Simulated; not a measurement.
# HCl, mode at q = (-0.5, -0.5, 0) of 1973.9i cm⁻¹, pattern of space group no. 63: energy from the parent against largest atomic shift, fitted and tested on a withheld row

The database entry behind the starting cell is an old determination (1933), so it need not match the best structure at ambient conditions.

System: HCl, mode at q = (-0.5, -0.5, 0) of 1973.9i cm⁻¹, pattern of space group no. 63, 2 H and 2 Cl in the cell. Cell as run: a = 3.067, b = 4.068, c = 7.536 Å, angles 90.0, 90.0, 67.9°, 4 atoms. From the study “What HCl (I4/mmm) distorts into”.

Method: DFT PBEsol, scalar-relativistic, plane waves, PAW. Settings shared by all rows: cutoff 420 eV. Each path keeps the symmetry of its pattern, so a lower phase may lie along a pattern not tried. The q mesh stands for a supercell only 6.1 Å across, so branches between the solved wavevectors are rough. Molecules or layers are held here by dispersion, which a functional without a dispersion term lacks, so the volume and the soft modes are poorly fixed (LDA binds such crystals far too tightly, GGAs too loosely).

Computed values, one withheld:

```csv
largest atomic shift (Å),energy from the parent (meV/atom)
0,0.0
0.04,-5.8
0.08,?
0.14,-52.2
0.22,-76.3
0.32,-3.1
0.45,474.3
```

Q: Choose a law, fit it, and give the withheld energy from the parent (largest atomic shift = 0.08 Å).

**Law.** Measured from the parent, where it is zero, the energy is expanded in even powers of the amplitude, as for a mode whose two signs are alike. In symbols, E = c2 u² + c4 u⁴ + c6 u⁶, with energy from the parent in meV/atom.

**Fit.** Least squares on 5 rows gives c2 = -3218.34, c4 = 34978.5 and c6 = -37134.9.

```csv
largest atomic shift (Å),computed,fit,computed − fit
0.04,-5.8,-5.06,-0.74
0.14,-52.2,-49.92,-2.28
0.22,-76.3,-78.04,1.74
0.32,-3.1,-2.66,-0.44
0.45,474.3,474.26,0.04
```

The quadratic term is negative, so the parent is unstable along this mode; the fit's minimum lies at u = 0.224 Å, 78.1 meV/atom down.

**Prediction.** At largest atomic shift = 0.08 Å the law predicts -19.17 meV/atom. The computed value is -21.3 meV/atom, 2.13 below the prediction. The row lies between fitted rows, so this is an interpolation. The miss is 1.6 times the rms residual of the fit, 1.34.

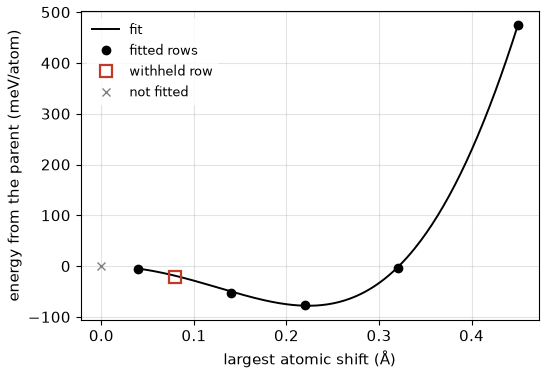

The rows, the fitted law and the withheld row.

Wall times in the study that this comes from, which may hold more runs than are used here (PBEsol, HCl, cutoff 420 eV), all on 4 threads of Arm Neoverse V2, shared host:

| run | atoms | k-mesh | q-mesh | runs | wall time |
| --- | --- | --- | --- | --- | --- |
| SCF | 2 | 6×6×6 | – | 1 | 0.34 s |
| cell relaxation | 2 | 6×6×6 | – | 1 | 5.4 s |
| cell relaxation | 2 | 8×8×8 | – | 2 | 3.5 s each |
| DFPT phonons and Raman tensors | 2 | 8×8×8 | – | 1 | 13 min |
| DFPT phonons | 2 | 8×8×8 | 2×2×2 | 1 | 29 s |
| SCF | 4 | 8×8×4 | – | 14 | 0.9 to 1.3 s each |
| cell relaxation | 4 | 8×8×4 | – | 1 | 45 s |
| cell relaxation | 4 | 6×6×4 | – | 1 | 1.3 s |

[Logs are printed without paths, hosts, clocks, repeated set-up lines and the standing remarks that a program may print on its own settings, such as how far it seeks lower states.]

[Hosts, paths, dates, database ids (printed as entryN), source tags and the programs' standing remarks are cut or masked in the printed files.]
